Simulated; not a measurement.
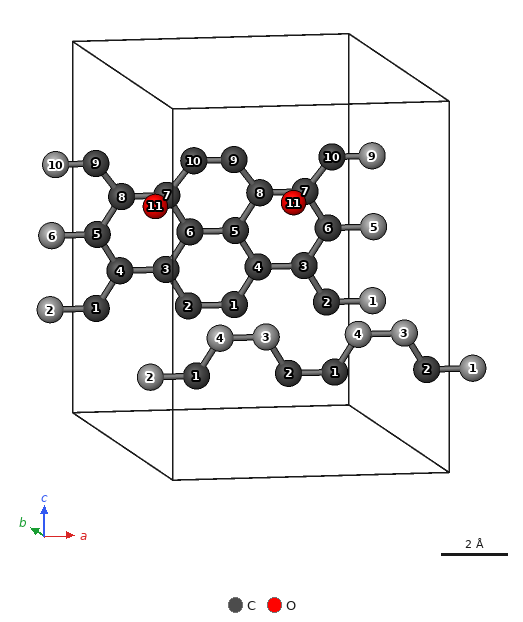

Figure 1. The structure as given in the input (ball-and-stick view of the 2 × 1 repeat of the cell, with the vacuum cut short, seen slightly off an axis; neighbours outside the cell are drawn fainter; atoms are numbered from 1 in the order of the input). An atom can appear more than once, as a periodic image.

# Run report: C10O, geometry relaxation (part 1 of 2)

C10O (slab, 11 atoms in the cell), computed with DFT PBE, scalar-relativistic, plane waves, PAW, PAW set soft_1, no spin polarisation.

The structure derives from a Materials Project entry. The input holds or restrains some coordinates. Forces given for the steps count only the free coordinates. Figures and captions count atoms from 1; the log counts them from 0 in places.

The program's output
```
Engine: dft, x86_64-unknown-linux-gnu
Pseudopotentials: kind: paw
Pseudopotential: C, paw, valence charge 4, recommended cutoff 420 eV (normal), [file]
Pseudopotential: O, paw, valence charge 6, recommended cutoff 420 eV (normal), [file]
Functional definition: PBE
  parameter kappa = 0.804
  parameter beta = 0.06672455060314922
  exchange = pbe_x(kappa = kappa, mu = beta*pi^2/3)
  correlation = pbe_c(beta = beta)
Crystal: 11 atoms, lattice volume = 745.956 Å³
Basis set: ecut = 420 eV, 14525 PW (Γ), exchange–correlation on 60×120×288 points (8 copies of the dense FFT grid, shifted against one another)
Bands: 34, of which v1, the nominal top of the filled ones, is band 23 counted from 1 (22 counted from 0)
Symmetry: 1 space group operations
Space group: P1 (ITA 1), of the structure as read, at distance tolerance 9.1e-5 Å
k-points: 11 of 21 (time reversal used)
Non-local potential: C, projectors of the file, l = 0: 2, l = 1: 2, l = 2: 1
Non-local potential: O, projectors of the file, l = 0: 2, l = 1: 2, l = 2: 1
PAW form: soft (Blöchl's): semilocal exchange-correlation on the pseudo side does not see the compensation charge
PAW one-centre angular grid: C, 110 points (default); XC on 64 Gauss nodes
PAW one-centre angular grid: O, 110 points (default); XC on 64 Gauss nodes
Initial wavefunctions: pseudopotential atomic-orbital guess
Functional: x = pbe(κ = 0.804, μ = 0.2195149727645171), c = pbe(β = 0.06672455060314922)
SCF iter   1: F=—  HF=-3066.943094 eV  |F-HF|=—  |Δ(HF+E_count)|=         —  Δρ=5.03e-2  dr2=1.63e1  ethr=3.10e-3  p=0.000 e·Å  D=1.82e-7 V/Å  ΔV_dip=-0.00 eV  dr2_dipole=2.13e-1  V_vac-E_F(+/−)=8.95/8.95 eV  ⟨swp⟩=7.5  Hψ=1980  notcnv=0  defer=20
efield: sawtooth ramp at fractional position 0.7951 (placed from the atoms, in the widest stretch of the axis that holds none; the zero of the levels goes with the place), width 0.0400; the density the first Hamiltonian is built on has a dipole p = 0.000 e·Å; the dipole correction subtracts the counter field D = 1.82e-7 V/Å, which shifts the + side's vacuum level by -0.00 eV against the − side's; the planar-averaged density in the ramp window peaks in size at 4.3e-7 e/Å³
preconditioner: auto → LDOS  [insulator: Δε(μ)=0.236 eV  Ē_g=12.801 eV  σ=0.100 eV  W_gap=0.90  n_scr=62 (ndim 8)  ℏωp=9.1 eV  f_vac=0.760  D(μ)=1.76/eV (n_scr^D=4)  ε∞_Penn≈1.5  β→1.0]
SCF iter   2: F=—  HF=-3066.451947 eV  |F-HF|=—  |Δ(HF+E_count)|=   4.91e-1  Δρ=6.98e-2  dr2=7.25e1  ethr=3.10e-3  p=-0.434 e·Å  D=-1.05e-1 V/Å  ΔV_dip=2.14 eV  dr2_dipole=9.90e0  V_vac-E_F(+/−)=5.42/3.28 eV  ⟨swp⟩=6.5  Hψ=1281  notcnv=0  defer=40  recentre
SCF iter   3: F=—  HF=-3062.129411 eV  |F-HF|=—  |Δ(HF+E_count)|=    4.32e0  Δρ=3.45e-2  dr2=2.55e1  ethr=3.10e-3  p=0.191 e·Å  D=4.63e-2 V/Å  ΔV_dip=-0.94 eV  dr2_dipole=3.47e0  V_vac-E_F(+/−)=7.04/7.98 eV  ⟨swp⟩=3.4  Hψ=966  notcnv=0  defer=54
SCF iter   4: F=—  HF=-3061.277945 eV  |F-HF|=—  |Δ(HF+E_count)|=   8.51e-1  Δρ=1.81e-2  dr2=3.38e0  ethr=3.10e-3  p=-0.020 e·Å  D=-4.81e-3 V/Å  ΔV_dip=0.10 eV  dr2_dipole=2.16e-1  V_vac-E_F(+/−)=6.86/6.76 eV  ⟨swp⟩=2.1  Hψ=643  notcnv=0  defer=60
SCF iter   5: F=—  HF=-3061.125120 eV  |F-HF|=—  |Δ(HF+E_count)|=   1.53e-1  Δρ=1.07e-2  dr2=1.94e0  ethr=3.10e-3  p=-0.014 e·Å  D=-3.48e-3 V/Å  ΔV_dip=0.07 eV  dr2_dipole=1.75e-1  V_vac-E_F(+/−)=6.72/6.65 eV  ⟨swp⟩=1.0  Hψ=314  notcnv=0  defer=60
SCF iter   6: F=—  HF=-3061.078323 eV  |F-HF|=—  |Δ(HF+E_count)|=   4.68e-2  Δρ=8.20e-3  dr2=1.00e0  ethr=3.10e-3  p=-0.051 e·Å  D=-1.23e-2 V/Å  ΔV_dip=0.25 eV  dr2_dipole=8.00e-2  V_vac-E_F(+/−)=6.67/6.42 eV  ⟨swp⟩=1.5  Hψ=471  notcnv=0  defer=53
SCF iter   7: F=—  HF=-3061.065254 eV  |F-HF|=—  |Δ(HF+E_count)|=   1.31e-2  Δρ=7.92e-3  dr2=7.33e-1  ethr=2.17e-3  p=-0.085 e·Å  D=-2.07e-2 V/Å  ΔV_dip=0.42 eV  dr2_dipole=9.72e-2  V_vac-E_F(+/−)=6.64/6.22 eV  ⟨swp⟩=1.1  Hψ=322  notcnv=0  defer=53
SCF iter   8: F=—  HF=-3061.057919 eV  |F-HF|=—  |Δ(HF+E_count)|=   7.33e-3  Δρ=7.04e-3  dr2=2.46e-1  ethr=1.59e-3  p=-0.052 e·Å  D=-1.27e-2 V/Å  ΔV_dip=0.26 eV  dr2_dipole=1.48e-2  V_vac-E_F(+/−)=6.63/6.37 eV  ⟨swp⟩=1.1  Hψ=361  notcnv=0  defer=53
SCF iter   9: F=—  HF=-3061.053418 eV  |F-HF|=—  |Δ(HF+E_count)|=   4.50e-3  Δρ=5.07e-3  dr2=2.69e-1  ethr=5.35e-4  p=-0.048 e·Å  D=-1.18e-2 V/Å  ΔV_dip=0.24 eV  dr2_dipole=2.41e-2  V_vac-E_F(+/−)=6.63/6.39 eV  ⟨swp⟩=1.4  Hψ=427  notcnv=0  defer=52
SCF iter  10: F=—  HF=-3061.044552 eV  |F-HF|=—  |Δ(HF+E_count)|=   8.87e-3  Δρ=2.59e-3  dr2=5.06e-2  ethr=5.35e-4  p=-0.054 e·Å  D=-1.32e-2 V/Å  ΔV_dip=0.27 eV  dr2_dipole=3.63e-3  V_vac-E_F(+/−)=6.62/6.36 eV  ⟨swp⟩=1.0  Hψ=322  notcnv=0  defer=52
SCF iter  11: F=—  HF=-3061.042268 eV  |F-HF|=—  |Δ(HF+E_count)|=   2.28e-3  Δρ=5.95e-4  dr2=4.36e-3  ethr=1.10e-4  p=-0.057 e·Å  D=-1.39e-2 V/Å  ΔV_dip=0.28 eV  dr2_dipole=4.97e-4  V_vac-E_F(+/−)=6.61/6.33 eV  ⟨swp⟩=1.3  Hψ=325  notcnv=0  defer=52
SCF iter  12: F=—  HF=-3061.042202 eV  |F-HF|=—  |Δ(HF+E_count)|=   6.57e-5  Δρ=3.63e-4  dr2=1.90e-3  ethr=9.47e-6  p=-0.056 e·Å  D=-1.36e-2 V/Å  ΔV_dip=0.28 eV  dr2_dipole=1.97e-4  V_vac-E_F(+/−)=6.62/6.34 eV  ⟨swp⟩=1.5  Hψ=337  notcnv=0  defer=52
SCF iter  13: F=—  HF=-3061.042192 eV  |F-HF|=—  |Δ(HF+E_count)|=   1.00e-5  Δρ=2.18e-4  dr2=3.27e-4  ethr=4.14e-6  p=-0.057 e·Å  D=-1.37e-2 V/Å  ΔV_dip=0.28 eV  dr2_dipole=2.40e-5  V_vac-E_F(+/−)=6.62/6.34 eV  ⟨swp⟩=1.2  Hψ=324  notcnv=0  defer=52
SCF iter  14: F=—  HF=-3061.042184 eV  |F-HF|=—  |Δ(HF+E_count)|=   7.57e-6  Δρ=6.47e-5  dr2=3.32e-5  ethr=7.11e-7  p=-0.057 e·Å  D=-1.38e-2 V/Å  ΔV_dip=0.28 eV  dr2_dipole=2.19e-6  V_vac-E_F(+/−)=6.61/6.34 eV  ⟨swp⟩=1.3  Hψ=325  notcnv=0  defer=52
SCF iter  15: F=-3061.042183 eV  HF=-3061.042187 eV  |F-HF|=4.49e-6  |Δ(HF+E_count)|=   2.75e-6  Δρ=1.97e-5  dr2=6.61e-6  ethr=3.40e-8  p=-0.057 e·Å  D=-1.38e-2 V/Å  ΔV_dip=0.28 eV  dr2_dipole=8.64e-7  V_vac-E_F(+/−)=6.61/6.33 eV  ⟨swp⟩=23.0  Hψ=2942  notcnv=0
SCF 1 converged in 15 iterations: F = -3061.042183 eV  dr2 = 6.61e-6
  greatest PAW one-centre occupation: 0.886 electrons in one spin orbital (limit 2), on the O atom at site 10 (counted from 0), in its partial waves of l = 0
relax step   1: F+E_penalty+E_count = -3061.04218275 eV  Δ(F+E_penalty+E_count) = +0.000e0 eV  max|allowed force component| = 1.161e-1 eV/Å  Δτ_max = 0.0000 Å  (15 SCF iters, dr2 threshold 1.56e-5 eV, accepted)
Initial density: handed on by an earlier stage of this run
Initial wavefunctions: those handed on with the density
iter 1 solved again at ethr=4.22e-4 eV; its pass at ethr=3.10e-3 eV (dr2=1.94e-1 eV) is discarded
SCF iter   1: F=—  HF=-3061.080070 eV  |F-HF|=—  |Δ(HF+E_count)|=         —  Δρ=9.83e-3  dr2=1.96e-1  ethr=4.22e-4  p=-0.057 e·Å  D=-1.38e-2 V/Å  ΔV_dip=0.28 eV  dr2_dipole=1.33e-5  V_vac-E_F(+/−)=6.63/6.35 eV  ⟨swp⟩=1.0  Hψ=1268  notcnv=0  defer=53
efield: sawtooth ramp at fractional position 0.7951 (handed on by an earlier solve), width 0.0400; the density the first Hamiltonian is built on has a dipole p = -0.057 e·Å; the dipole correction subtracts the counter field D = -1.38e-2 V/Å, which shifts the + side's vacuum level by +0.28 eV against the − side's; the planar-averaged density in the ramp window peaks in size at 4.6e-7 e/Å³
preconditioner: auto → LDOS  [metal: Δε(μ)=0.042 eV  Ē_g=11.858 eV  σ=0.100 eV  W_gap=0.23  n_scr=62 (ndim 8)  ℏωp=9.2 eV  f_vac=0.776  D(μ)=9.79/eV (n_scr^D=36)  β→1.0]
SCF iter   2: F=—  HF=-3061.201162 eV  |F-HF|=—  |Δ(HF+E_count)|=   1.21e-1  Δρ=2.54e-2  dr2=1.82e0  ethr=4.22e-4  p=-0.042 e·Å  D=-1.02e-2 V/Å  ΔV_dip=0.21 eV  dr2_dipole=4.86e-2  V_vac-E_F(+/−)=6.51/6.31 eV  ⟨swp⟩=2.0  Hψ=571  notcnv=0  defer=53  recentre
SCF iter   3: F=—  HF=-3061.061711 eV  |F-HF|=—  |Δ(HF+E_count)|=   1.39e-1  Δρ=4.27e-3  dr2=5.08e-2  ethr=4.22e-4  p=-0.048 e·Å  D=-1.16e-2 V/Å  ΔV_dip=0.24 eV  dr2_dipole=1.71e-4  V_vac-E_F(+/−)=6.59/6.36 eV  ⟨swp⟩=2.0  Hψ=672  notcnv=0  defer=53
SCF iter   4: F=—  HF=-3061.059369 eV  |F-HF|=—  |Δ(HF+E_count)|=   2.34e-3  Δρ=2.30e-3  dr2=2.22e-2  ethr=1.10e-4  p=-0.040 e·Å  D=-9.60e-3 V/Å  ΔV_dip=0.19 eV  dr2_dipole=1.90e-4  V_vac-E_F(+/−)=6.56/6.36 eV  ⟨swp⟩=1.1  Hψ=356  notcnv=0  defer=53
SCF iter   5: F=—  HF=-3061.057871 eV  |F-HF|=—  |Δ(HF+E_count)|=   1.50e-3  Δρ=8.67e-4  dr2=3.43e-3  ethr=4.84e-5  p=-0.038 e·Å  D=-9.14e-3 V/Å  ΔV_dip=0.19 eV  dr2_dipole=5.51e-6  V_vac-E_F(+/−)=6.54/6.36 eV  ⟨swp⟩=1.0  Hψ=321  notcnv=0  defer=53
SCF iter   6: F=—  HF=-3061.057733 eV  |F-HF|=—  |Δ(HF+E_count)|=   1.38e-4  Δρ=4.19e-4  dr2=9.68e-4  ethr=7.46e-6  p=-0.034 e·Å  D=-8.30e-3 V/Å  ΔV_dip=0.17 eV  dr2_dipole=3.75e-6  V_vac-E_F(+/−)=6.53/6.36 eV  ⟨swp⟩=1.0  Hψ=321  notcnv=0  defer=53
SCF iter   7: F=—  HF=-3061.057708 eV  |F-HF|=—  |Δ(HF+E_count)|=   2.47e-5  Δρ=1.79e-4  dr2=2.61e-4  ethr=2.10e-6  p=-0.033 e·Å  D=-7.92e-3 V/Å  ΔV_dip=0.16 eV  dr2_dipole=4.65e-5  V_vac-E_F(+/−)=6.52/6.36 eV  ⟨swp⟩=1.0  Hψ=321  notcnv=0  defer=53
SCF iter   8: F=—  HF=-3061.057769 eV  |F-HF|=—  |Δ(HF+E_count)|=   6.08e-5  Δρ=1.53e-4  dr2=6.43e-5  ethr=5.67e-7  p=-0.031 e·Å  D=-7.41e-3 V/Å  ΔV_dip=0.15 eV  dr2_dipole=3.19e-6  V_vac-E_F(+/−)=6.51/6.36 eV  ⟨swp⟩=1.0  Hψ=321  notcnv=0  defer=53
SCF iter   9: F=—  HF=-3061.057766 eV  |F-HF|=—  |Δ(HF+E_count)|=   3.15e-6  Δρ=5.29e-5  dr2=1.59e-5  ethr=1.40e-7  p=-0.030 e·Å  D=-7.29e-3 V/Å  ΔV_dip=0.15 eV  dr2_dipole=1.82e-6  V_vac-E_F(+/−)=6.51/6.36 eV  ⟨swp⟩=1.5  Hψ=330  notcnv=0  defer=53
SCF iter  10: F=—  HF=-3061.057768 eV  |F-HF|=—  |Δ(HF+E_count)|=   1.85e-6  Δρ=5.43e-5  dr2=1.02e-5  ethr=3.47e-8  p=-0.030 e·Å  D=-7.25e-3 V/Å  ΔV_dip=0.15 eV  dr2_dipole=5.86e-8  V_vac-E_F(+/−)=6.51/6.36 eV  ⟨swp⟩=1.5  Hψ=327  notcnv=0  defer=53
SCF iter  11: F=—  HF=-3061.057767 eV  |F-HF|=—  |Δ(HF+E_count)|=   4.80e-7  Δρ=1.32e-5  dr2=2.06e-6  ethr=2.21e-8  p=-0.030 e·Å  D=-7.21e-3 V/Å  ΔV_dip=0.15 eV  dr2_dipole=3.91e-8  V_vac-E_F(+/−)=6.51/6.37 eV  ⟨swp⟩=1.0  Hψ=321  notcnv=0  defer=53
SCF iter  12: F=-3061.057769 eV  HF=-3061.057769 eV  |F-HF|=1.43e-7  |Δ(HF+E_count)|=   1.04e-6  Δρ=9.13e-6  dr2=6.44e-7  ethr=1.83e-9  p=-0.030 e·Å  D=-7.20e-3 V/Å  ΔV_dip=0.15 eV  dr2_dipole=7.36e-9  V_vac-E_F(+/−)=6.51/6.37 eV  ⟨swp⟩=15.9  Hψ=1889  notcnv=0
SCF 2 converged in 12 iterations: F = -3061.057769 eV  dr2 = 6.44e-7
  greatest PAW one-centre occupation: 0.885 electrons in one spin orbital (limit 2), on the O atom at site 10 (counted from 0), in its partial waves of l = 0
relax step   2: F+E_penalty+E_count = -3061.05776866 eV  Δ(F+E_penalty+E_count) = -1.559e-2 eV  max|allowed force component| = 3.299e-2 eV/Å  Δτ_max = 0.1950 Å  (12 SCF iters, dr2 threshold 8.43e-7 eV, accepted)
```

A run of the PBE relaxation behind this (11 atoms in its input) took 30 s (wall time) on 2 threads of Intel Xeon 6975P-C (Granite Rapids), with a peak memory of 0.91 GiB. Command: `dft run input.yaml --threads 2 --pin off --max-ram 6144MiB --backend cpu --events-out ev --progress --plain --runs-dir out`. The host was shared, and the program was a development build.
